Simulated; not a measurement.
**MgSiH2O4: a listed cell, distorted in several ways**

A set of self-consistent runs on MgSiH2O4 under moves of single atoms, random distortions, distortions that keep the symmetry, to map its energy surface near the listed cell.

Program: an electronic-structure code. Level of theory: DFT PBE, scalar-relativistic, plane waves, PAW. These are calculated values, not measurements.

## 1. The structure to begin with

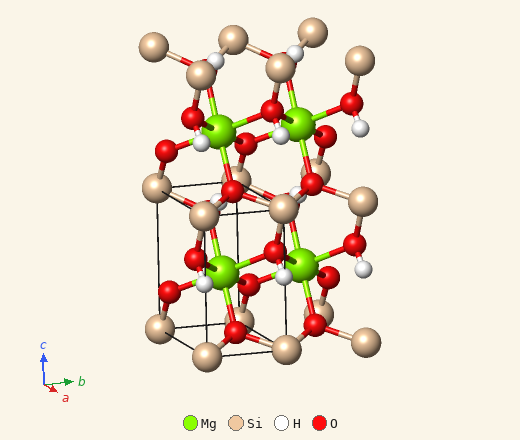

Start, viewed slightly off an axis; magnesium green, silicon light orange, hydrogen white, oxygen red. 1×2×2 cells are drawn. Atoms on the faces are drawn again on the opposite ones.

Structure file:

```
Mg Si H O
1.0
     4.33505    0.00000    0.00000
     0.00000    2.85961    0.00000
    -0.27988    0.00000    4.79298
Mg Si H O
1 1 2 4
Direct
  0.50036 0.50000 0.47539
  0.00098 0.00000 0.00247
  0.97852 0.00000 0.51691
  0.46535 0.50000 0.97146
  0.22371 0.00000 0.30909
  0.24809 0.50000 0.85942
  0.80259 0.00000 0.65865
  0.77189 0.50000 0.10642
```

The structure comes from the Materials Project (structure only).

## 2. The listed cell as it stands

input.yaml reads:

```yaml
crystal:
  lattice:
    - [4.335054, 0.0, 0.0]
    - [0.0, 2.859608, 0.0]
    - [-0.279885, 0.0, 4.792977]
  atoms:
    - { symbol: Mg, position: [0.500358, 0.5, 0.475387] }
    - { symbol: Si, position: [0.000984, 0.0, 0.002469] }
    - { symbol: H, position: [0.978517, 0.0, 0.516908] }
    - { symbol: H, position: [0.465354, 0.5, 0.971458] }
    - { symbol: O, position: [0.223706, 0.0, 0.309092] }
    - { symbol: O, position: [0.248094, 0.5, 0.859423] }
    - { symbol: O, position: [0.802593, 0.0, 0.658646] }
    - { symbol: O, position: [0.771894, 0.5, 0.106416] }
basis:
  ecutwfc: 420
kpoints:
  mp_grid: { grid: [6, 8, 6] }
hamiltonian:
  xc: pbe
scf:
  occupations: { method: gaussian, width: 0.02 }
output:
  forces: true
  stress: true
  eigenvalues: true
  populations: true
  write_density: true
  write_potential: true
  elf: true
  volumetric_format: npy
```

Run with:

```sh
dft run input.yaml --threads 1 --pin off --max-ram 2560MiB --backend cpu --events-out ev --progress --plain --runs-dir out
```

Output, shortened:

```text
Warning: RAYON_NUM_THREADS=1 ignored (pool sized by the plan → 1); use --threads N
[...]
Pseudopotentials: kind: paw
Pseudopotential: Mg, paw, valence charge 10, recommended cutoff 420 eV (normal), Mg.paw
Pseudopotential: Si, paw, valence charge 4, recommended cutoff 420 eV (normal), Si.paw
Pseudopotential: H, paw, valence charge 1, recommended cutoff 420 eV (normal), H.paw
Pseudopotential: O, paw, valence charge 6, recommended cutoff 420 eV (normal), O.paw
Functional definition: PBE
[...]
Crystal: 8 atoms, lattice volume = 59.416 Å³
Basis set: ecut = 420 eV, 1167 PW (Γ), exchange–correlation on 60×40×72 points (8 copies of the dense FFT grid, shifted against one another)
Bands: 28, of which v1, the nominal top of the filled ones, is band 20 counted from 1 (19 counted from 0)
Symmetry: 2 space group operations
Space group: Pm (ITA 6), of the structure as read, at distance tolerance 3.9e-5 Å
k-points: 100 of 288 (time reversal used)
[...]
SCF iter   1: F=—  HF=-4867.237537 eV  |F-HF|=—  |Δ(HF+E_count)|=         —  Δρ=2.92e-3  dr2=3.74e-3  ethr=1.77e-3  ⟨swp⟩=6.0  Hψ=13927  notcnv=0
[...]
SCF iter   6: F=-4867.237534 eV  HF=-4867.237534 eV  |F-HF|=1.36e-11  |Δ(HF+E_count)|=   2.25e-8  Δρ=1.86e-6  dr2=1.08e-9  ethr=5.84e-11  ⟨swp⟩=10.9  Hψ=19469  notcnv=0
[...]
SCF converged after 6 iterations
Free energy (F): -4867.237534 eV
[...]
E sigma→0 (E₀):  -4867.237534 eV
Fermi energy:    9.328160 eV
[...]
--- Forces (eV/Å), atoms counted from 1 ---
  atom   1  Mg     0.00864824     0.00000000    -0.04313989
  atom   2  Si     0.04119829     0.00000000     0.05685042
  atom   3  H     -0.07937498     0.00000000     0.09255394
  atom   4  H     -0.17756821     0.00000000    -0.09929896
  atom   5  O      0.06726120     0.00000000    -0.07542683
  atom   6  O      0.13325490     0.00000000     0.03748528
  atom   7  O     -0.01519540     0.00000000     0.02100085
  atom   8  O      0.02178910     0.00000000     0.00997500
[...]
--- Stress (GPa, compression-positive) ---
       -0.151629       0.000000      -0.332660
        0.000000      -0.172485       0.000000
       -0.332659       0.000000      -0.040417
  P = ⅓ Tr σ = -0.1215 GPa (-1.215 kbar)
--- Band table (eV; the first three rows and the last of 100) ---
  k-point 0: bands = ["-65.6058", "-32.3959", "-32.3517", "-32.3221", "-13.4385", "-11.1185", "-10.4712", "-9.6346", "-1.4956", "0.1226", "1.8431", "3.0551", "3.3290", "3.8187", "4.8593", "4.8860", "6.1968", "6.2975", "6.7297", "6.8896", "11.7244", "14.5410", "15.9123", "18.1521", [...]
--- Löwdin populations: 8 sites ---
  site symbol       q [e]
     0     Mg      8.4049
     1     Si      2.4340
     2      H      0.6589
     3      H      0.6638
     4      O      7.0252
     5      O      6.7462
     6      O      6.8856
     7      O      6.8213
  spilling = 0.009006 (of n_electrons = 40.000000)
```

It took 19 s on 1 thread of Intel Xeon Platinum 8259CL at 2.50GHz (Skylake/Cascade Lake), shared host; peak memory 0.56 GiB.

Per atom:

```csv
atom,Löwdin electrons
Mg1,8.40
Si2,2.43
H3,0.66
H4,0.66
O5,7.03
O6,6.75
O7,6.89
O8,6.82
```

The Löwdin counts miss 0.36 of the 40 electrons, which the atomic orbitals do not span, so they are no charges.

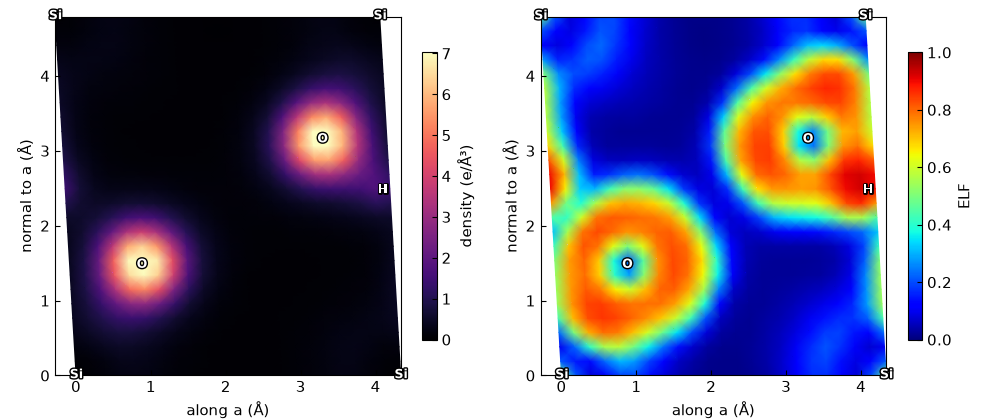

Density (left) and ELF (right) in a lattice plane of the grid's cell (edges 4.34 and 4.80 Å, at 0.000 of the third edge), which holds Si and H and O. Only atoms in the plane are labelled. Both are smooth fields of the valence electrons: close to the nuclei they are not physical.

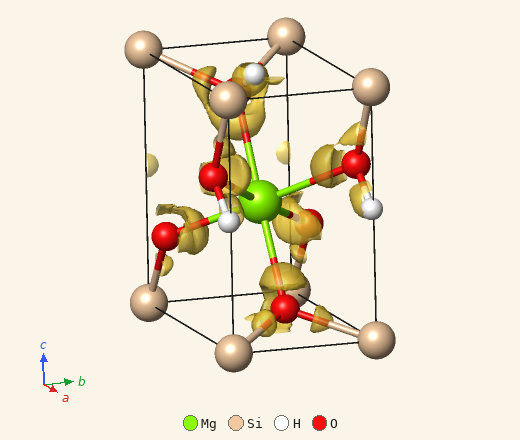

Surface of ELF = 0.83, drawn in one cell.

Outside the cores ELF peaks at 0.93 at H; 0.89 beside O, off the lines to its neighbours, 0.7 Å from O; 0.87 in the shell around O, 0.7 Å from O.

## 3. Changing settings: occupations.method tetrahedron, width left out

Changes to input.yaml since step 2:

```diff
@@ -21,11 +21,6 @@
 scf:
-  occupations: { method: gaussian, width: 0.02 }
+  occupations: { method: tetrahedron }
 output:
   forces: true
+  eigenvalues: true
   stress: true
-  eigenvalues: true
-  populations: true
-  write_density: true
-  write_potential: true
-  elf: true
-  volumetric_format: npy
```

Run with:

```sh
dft run input.yaml --threads 1 --pin off --max-ram 2560MiB --backend cpu --events-out ev --progress --plain --runs-dir out
```

Output, shortened:

```text
Warning: output.forces, output.stress, relax.cell or npt_langevin: where a Kohn–Sham band that disperses or a degenerate level is filled in part under the method tetrahedron, the forces or the stress that this run publishes need not agree with its energy (scf.occupations.method in the [...]
Warning: RAYON_NUM_THREADS=1 ignored (pool sized by the plan → 1); use --threads N
[...]
[... 6 set-up lines as earlier in the session ...]
[...]
Crystal: 8 atoms, lattice volume = 59.416 Å³
Basis set: ecut = 420 eV, 1167 PW (Γ), exchange–correlation on 60×40×72 points (8 copies of the dense FFT grid, shifted against one another)
[...]
SCF converged after 7 iterations
Stability not checked: this state was not tested for a lower state beside it, because cold or Methfessel-Paxton smearing, or corrected tetrahedra, fill the levels in a way that the test cannot read (fill_not_monotonic; see scf.lower_state_search)
Free energy (F): -4867.237534 eV
[...]
E sigma→0 (E₀):  -4867.237534 eV
Fermi energy:    6.931823 eV
[...]
--- Forces (eV/Å), atoms counted from 1 ---
  atom   1  Mg     0.00859911     0.00000000    -0.04315880
  atom   2  Si     0.04120803     0.00000000     0.05688095
  atom   3  H     -0.07937884     0.00000000     0.09256702
  atom   4  H     -0.17755586     0.00000000    -0.09930967
  atom   5  O      0.06724686     0.00000000    -0.07550046
  atom   6  O      0.13324676     0.00000000     0.03751356
  atom   7  O     -0.01520596     0.00000000     0.02099385
  atom   8  O      0.02181279     0.00000000     0.00998637
[...]
--- Stress (GPa, compression-positive) ---
       -0.151572       0.000000      -0.332866
        0.000000      -0.172492       0.000000
       -0.332864       0.000000      -0.040528
  P = ⅓ Tr σ = -0.1215 GPa (-1.215 kbar)
--- Band table (eV; the first three rows and the last of 100) ---
[... band rows left out ...]
[...]
```

It took 18 s on 1 thread of Intel Xeon Platinum 8259CL at 2.50GHz (Skylake/Cascade Lake), shared host; peak memory 0.55 GiB.

```csv
run,ending,energy change,pressure (GPa),gap (eV),force (eV/Å),cycles,time
step 2,converged,0,-0.1,4.79,0.20,6,19 s
variant,converged,0.0 meV/atom (σ→0),-0.1,4.79,0.20,7,18 s
```

The changed input (smearing) leaves the energy the same to the digits printed.

## 4. Random moves and strain, cell strained

What differs from the listed cell: strain xx, yy, zz, yz, xz, xy = +0.0, -1.0, -1.7, +0.8, -0.8, -3.0 %; atoms moved by 0.25 Å root mean square, at most 0.33 Å.

input.yaml reads:

```yaml
crystal:
  lattice:
    - [4.3359643613, -0.13005162, -0.0337700707]
    - [-0.08578824, 2.8308689396, 0.0234487856]
    - [-0.3172810667, 0.0476989614, 4.7154500966]
  atoms:
    - { symbol: Mg, position: [0.4744810452, 0.4529795692, 0.5325247664] }
    - { symbol: Si, position: [0.0048476577, 0.0803082101, 0.0154713574] }
    - { symbol: H, position: [0.9921449875, -0.0775595816, 0.5272982022] }
    - { symbol: H, position: [0.4840142372, 0.4108374295, 0.9473164279] }
    - { symbol: O, position: [0.2269078691, 0.0916908891, 0.3038050979] }
    - { symbol: O, position: [0.2199582222, 0.5370330479, 0.799076372] }
    - { symbol: O, position: [0.8203288203, 0.0111204053, 0.6498414512] }
    - { symbol: O, position: [0.7688171607, 0.4935900305, 0.1244653251] }
basis:
  ecutwfc: 420
kpoints:
  mp_grid: { grid: [6, 8, 6] }
hamiltonian:
  xc: pbe
scf:
  occupations: { method: gaussian, width: 0.02 }
output:
  forces: true
  stress: true
  eigenvalues: true
  populations: true
  write_density: true
  write_potential: true
  elf: true
  volumetric_format: npy
```

Run with:

```sh
dft run input.yaml --threads 1 --pin off --max-ram 2560MiB --backend cpu --events-out ev --progress --plain --runs-dir out
```

Output, shortened:

```text
Warning: RAYON_NUM_THREADS=1 ignored (pool sized by the plan → 1); use --threads N
[...]
[... 6 set-up lines as earlier in the session ...]
[...]
Crystal: 8 atoms, lattice volume = 57.793 Å³
Basis set: ecut = 420 eV, 1127 PW (Γ), exchange–correlation on 60×40×64 points (8 copies of the dense FFT grid, shifted against one another)
Bands: 28, of which v1, the nominal top of the filled ones, is band 20 counted from 1 (19 counted from 0)
Symmetry: 1 space group operations
Space group: P1 (ITA 1), of the structure as read, at distance tolerance 3.9e-5 Å
[...]
  atom   1  Mg     4.04231428     1.83637380    -2.36671226
  atom   2  Si    -0.94363508    -0.77117995    -2.45031497
  atom   3  H     -0.79426209     0.94882392     0.06942481
  atom   4  H     -0.44624289     1.97203984     0.84413764
  atom   5  O      0.07687031    -2.94649150    -1.36336713
  atom   6  O      1.57600496    -0.78128921     6.11394836
  atom   7  O     -2.27859619    -0.92595302     1.05372700
  atom   8  O     -1.23243457     0.66770184    -1.90083628
[...]
--- Stress (GPa, compression-positive) ---
       16.818039       2.451923      -3.620363
        2.451924      12.068448       5.398383
       -3.620366       5.398381      12.282865
  P = ⅓ Tr σ = 13.7231 GPa (137.231 kbar)
--- Band table (eV; the first three rows and the last of 148) ---
[... band rows left out ...]
[...]
--- Löwdin populations: 8 sites ---
  site symbol       q [e]
     0     Mg      8.3859
     1     Si      2.4321
     2      H      0.6437
     3      H      0.7259
     4      O      7.0023
     5      O      6.8368
     6      O      6.8638
     7      O      6.7494
  spilling = 0.009001 (of n_electrons = 40.000000)
```

Wall time 27 s (1 thread of Intel Xeon Platinum 8259CL at 2.50GHz (Skylake/Cascade Lake), shared host); peak memory 0.61 GiB.

By site:

```csv
atom,Löwdin electrons
Mg1,8.39
Si2,2.43
H3,0.64
H4,0.73
O5,7.00
O6,6.84
O7,6.86
O8,6.75
```

The Löwdin counts miss 0.36 of the 40 electrons, which the atomic orbitals do not span, so they are no charges.

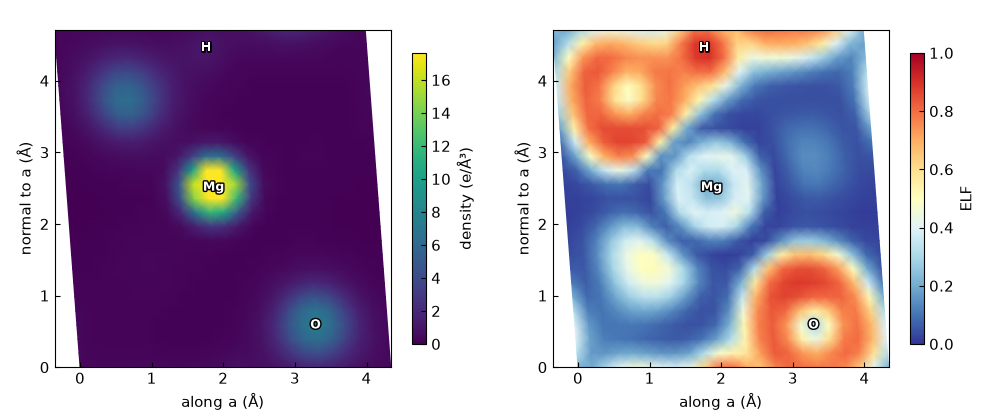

Density (left) and ELF (right) in a lattice plane of the grid's cell (edges 4.34 and 4.73 Å, at 0.453 of the third edge), which holds Mg and H and O. Only atoms in the plane are labelled; the density scale stops at 17.64 e/Å³. Both are smooth fields of the valence electrons: close to the nuclei they are not physical.

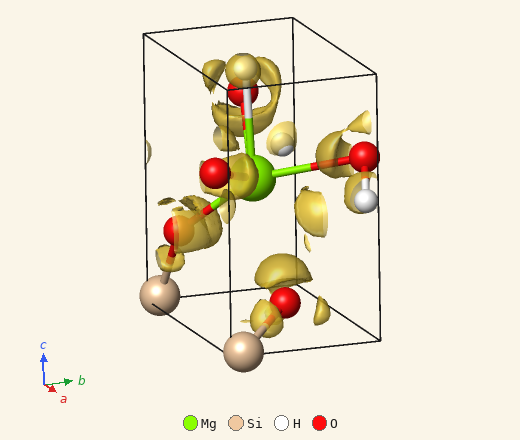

Surface of ELF = 0.83, drawn in one cell.

Maxima of ELF outside the ion cores: 0.95 at H; 0.89 beside O, off the lines to its neighbours, 0.6 Å from O; 0.87 on the O–Si line, 0.7 Å from O.

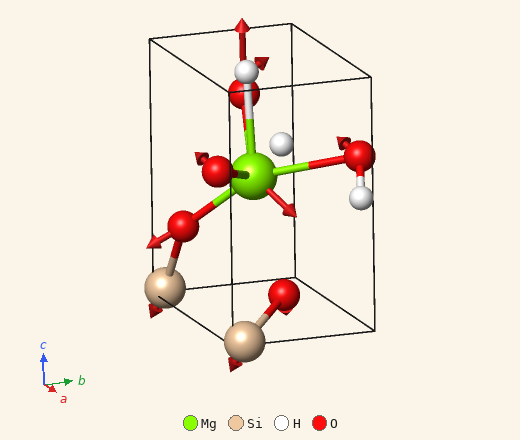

The distorted cell with the forces as red arrows; the longest stands for 6.36 eV/Å.

## 5. A single atom displaced

The change: atom 1 (Mg) moved by 0.09 Å.

input.yaml reads:

```yaml
crystal:
  lattice:
    - [4.335054, 0.0, 0.0]
    - [0.0, 2.859608, 0.0]
    - [-0.279885, 0.0, 4.792977]
  atoms:
    - { symbol: Mg, position: [0.5211189871, 0.5, 0.475387] }
    - { symbol: Si, position: [0.000984, 0.0, 0.002469] }
    - { symbol: H, position: [0.978517, 0.0, 0.516908] }
    - { symbol: H, position: [0.465354, 0.5, 0.971458] }
    - { symbol: O, position: [0.223706, 0.0, 0.309092] }
    - { symbol: O, position: [0.248094, 0.5, 0.859423] }
    - { symbol: O, position: [0.802593, 0.0, 0.658646] }
    - { symbol: O, position: [0.771894, 0.5, 0.106416] }
basis:
  ecutwfc: 420
kpoints:
  mp_grid: { grid: [6, 8, 6] }
hamiltonian:
  xc: pbe
scf:
  occupations: { method: gaussian, width: 0.02 }
output:
  forces: true
  stress: true
  eigenvalues: true
```

Run with:

```sh
dft run input.yaml --threads 1 --pin off --max-ram 2560MiB --backend cpu --events-out ev --progress --plain --runs-dir out
```

Output, shortened:

```text
Warning: RAYON_NUM_THREADS=1 ignored (pool sized by the plan → 1); use --threads N
[...]
[... 6 set-up lines as earlier in the session ...]
[...]
Crystal: 8 atoms, lattice volume = 59.416 Å³
Basis set: ecut = 420 eV, 1167 PW (Γ), exchange–correlation on 60×40×72 points (8 copies of the dense FFT grid, shifted against one another)
Bands: 28, of which v1, the nominal top of the filled ones, is band 20 counted from 1 (19 counted from 0)
[... 2 set-up lines as earlier in the session ...]
[...]
SCF converged after 6 iterations
Free energy (F): -4867.196050 eV
[...]
E sigma→0 (E₀):  -4867.196050 eV
Fermi energy:    9.426159 eV
[...]
--- Forces (eV/Å), atoms counted from 1 ---
  atom   1  Mg    -0.92921740     0.00000000    -0.30532879
  atom   2  Si     0.51008417     0.00000000     0.22603518
  atom   3  H      0.27731854     0.00000000    -0.01787369
  atom   4  H     -0.33577151     0.00000000    -0.11864017
  atom   5  O      0.23804429     0.00000000     0.10991099
  atom   6  O      0.12264747     0.00000000     0.00442537
  atom   7  O      0.08833578     0.00000000     0.15478696
  atom   8  O      0.02857253     0.00000000    -0.05331960
[...]
--- Stress (GPa, compression-positive) ---
       -0.430231       0.000000      -0.530497
        0.000000      -0.187316       0.000000
       -0.530494       0.000000       0.074193
  P = ⅓ Tr σ = -0.1811 GPa (-1.811 kbar)
--- Band table (eV; the first three rows and the last of 100) ---
[... band rows left out ...]
[...]
```

It took 15 s on 1 thread of Intel Xeon Platinum 8259CL at 2.50GHz (Skylake/Cascade Lake), shared host; peak memory 0.56 GiB.

## 6. Variant: xc_grid 2, accuracy low, ecutwfc left out

Changes to input.yaml since step 5:

```diff
@@ -15,3 +15,3 @@
 basis:
-  ecutwfc: 420
+  xc_grid: 2
 kpoints:
@@ -24,3 +24,4 @@
   forces: true
+  eigenvalues: true
   stress: true
-  eigenvalues: true
+accuracy: low
```

Run with:

```sh
dft run input.yaml --threads 1 --pin off --max-ram 2560MiB --backend cpu --events-out ev --progress --plain --runs-dir out
```

Output, shortened:

```text
Warning: RAYON_NUM_THREADS=1 ignored (pool sized by the plan → 1); use --threads N
[...]
[... 6 set-up lines as earlier in the session ...]
[...]
Crystal: 8 atoms, lattice volume = 59.416 Å³
Basis set: ecut = 420 eV, 1167 PW (Γ), exchange–correlation on 60×40×72 points (8 copies of the dense FFT grid, shifted against one another)
Bands: 28, of which v1, the nominal top of the filled ones, is band 20 counted from 1 (19 counted from 0)
[... 2 set-up lines as earlier in the session ...]
[...]
SCF converged after 6 iterations
Free energy (F): -4867.196050 eV
[...]
E sigma→0 (E₀):  -4867.196050 eV
Fermi energy:    9.426159 eV
[...]
--- Forces (eV/Å), atoms counted from 1 ---
  atom   1  Mg    -0.92921740     0.00000000    -0.30532879
  atom   2  Si     0.51008417     0.00000000     0.22603518
  atom   3  H      0.27731854     0.00000000    -0.01787369
  atom   4  H     -0.33577151     0.00000000    -0.11864017
  atom   5  O      0.23804429     0.00000000     0.10991099
  atom   6  O      0.12264747     0.00000000     0.00442537
  atom   7  O      0.08833578     0.00000000     0.15478696
  atom   8  O      0.02857253     0.00000000    -0.05331960
[...]
--- Stress (GPa, compression-positive) ---
       -0.430231       0.000000      -0.530497
        0.000000      -0.187316       0.000000
       -0.530494       0.000000       0.074193
  P = ⅓ Tr σ = -0.1811 GPa (-1.811 kbar)
--- Band table (eV; the first three rows and the last of 100) ---
[... band rows left out ...]
[...]
```

It took 14 s on 1 thread of Intel Xeon Platinum 8259CL at 2.50GHz (Skylake/Cascade Lake), shared host; peak memory 0.55 GiB.

```csv
run,ending,energy change,pressure (GPa),gap (eV),force (eV/Å),cycles,time
step 5,converged,0,-0.2,4.57,0.98,6,15 s
variant,converged,0.0 meV/atom,-0.2,4.57,0.98,6,14 s
```

The changed keys (xc_grid, accuracy and ecutwfc) make no visible difference here (energy 0.0 meV/atom).

## 7. A distortion that keeps the symmetry

The change: strain xx, yy, zz, yz, xz, xy = +2.0, +2.3, +3.6, +0.0, +6.0, +0.0 %; atoms moved by 0.10 Å root mean square, at most 0.18 Å.

input.yaml reads:

```yaml
crystal:
  lattice:
    - [4.42175508, 0.0, 0.26010324]
    - [0.0, 2.925750733, 0.0]
    - [0.00209592, 0.0, 4.9484434934]
  atoms:
    - { symbol: Mg, position: [0.5257439966, 0.5, 0.4850161302] }
    - { symbol: Si, position: [-0.0043638494, 0.0, -0.0015990253] }
    - { symbol: H, position: [0.9710375552, 0.0, 0.5528912911] }
    - { symbol: H, position: [0.4713018872, 0.5, 0.938599627] }
    - { symbol: O, position: [0.2170342641, 0.0, 0.3165317758] }
    - { symbol: O, position: [0.2434942492, 0.5, 0.8619539442] }
    - { symbol: O, position: [0.794760988, 0.0, 0.6476981974] }
    - { symbol: O, position: [0.7724909089, 0.5, 0.0987070598] }
basis:
  ecutwfc: 420
kpoints:
  mp_grid: { grid: [6, 8, 6] }
hamiltonian:
  xc: pbe
scf:
  occupations: { method: gaussian, width: 0.02 }
output:
  forces: true
  stress: true
  eigenvalues: true
```

Run with:

```sh
dft run input.yaml --threads 1 --pin off --max-ram 2560MiB --backend cpu --events-out ev --progress --plain --runs-dir out
```

Output, shortened:

```text
Warning: RAYON_NUM_THREADS=1 ignored (pool sized by the plan → 1); use --threads N
[...]
[... 6 set-up lines as earlier in the session ...]
[...]
Crystal: 8 atoms, lattice volume = 64.016 Å³
Basis set: ecut = 420 eV, 1257 PW (Γ), exchange–correlation on 60×40×72 points (8 copies of the dense FFT grid, shifted against one another)
Bands: 28, of which v1, the nominal top of the filled ones, is band 20 counted from 1 (19 counted from 0)
[... 1 set-up line as earlier in the session ...]
Space group: Pm (ITA 6), of the structure as read, at distance tolerance 4.0e-5 Å
[...]
SCF converged after 6 iterations
Free energy (F): -4865.509112 eV
[...]
E sigma→0 (E₀):  -4865.509112 eV
Fermi energy:    8.479994 eV
[...]
--- Forces (eV/Å), atoms counted from 1 ---
  atom   1  Mg    -1.35756744    -0.00000000    -1.63184438
  atom   2  Si     1.20013169     0.00000000     2.75216871
  atom   3  H      5.92275402    -0.00000000    -4.59859883
  atom   4  H     -1.51814428     0.00000000     0.58226737
  atom   5  O      0.38118992    -0.00000000    -1.78196498
  atom   6  O      1.85565276    -0.00000000    -0.58351901
  atom   7  O     -5.87776143     0.00000000     5.50541634
  atom   8  O     -0.60623299    -0.00000000    -0.24390496
[...]
--- Stress (GPa, compression-positive) ---
       -1.907921      -0.000000     -29.500808
       -0.000000     -10.822950      -0.000000
      -29.500807      -0.000000      -8.069301
  P = ⅓ Tr σ = -6.9334 GPa (-69.334 kbar)
--- Band table (eV; the first three rows and the last of 100) ---
[... band rows left out ...]
[...]
```

Run time: 15 s. Hardware: 1 thread of Intel Xeon Platinum 8259CL at 2.50GHz (Skylake/Cascade Lake), shared host; peak memory 0.57 GiB.

## 8. All points side by side

```
step                                    case  energy (meV/atom)  pressure (GPa)  largest force (eV/Å)  gap on the mesh (eV)
                                 listed cell                  0            -0.1                  0.20                  4.79
   4  random moves and strain, cell strained             +385.3            13.7                  6.36                  4.38
   5                 a single atom displaced               +5.2            -0.2                  0.98                  4.57
   7    a distortion that keeps the symmetry             +216.1            -6.9                  8.05                  2.02
```

Energies are counted from the listed cell, with the smearing taken to zero. 

The listed cell carries -0.1 GPa and forces up to 0.20 eV/Å at this level, so it is not this functional's equilibrium. No comparable point lies below the listed cell. The costliest is step 4, at 385 meV/atom. Among the distorted cells of the listed formula and level the largest force, 8.05 eV/Å, acts on O7 in step 7. Among the distorted cells of the listed formula and level the gap runs from 2.02 eV to 4.57 eV.

These are semilocal Kohn-Sham gaps, which aren't the measured quantity. Such gaps usually fall short of the measured ones.
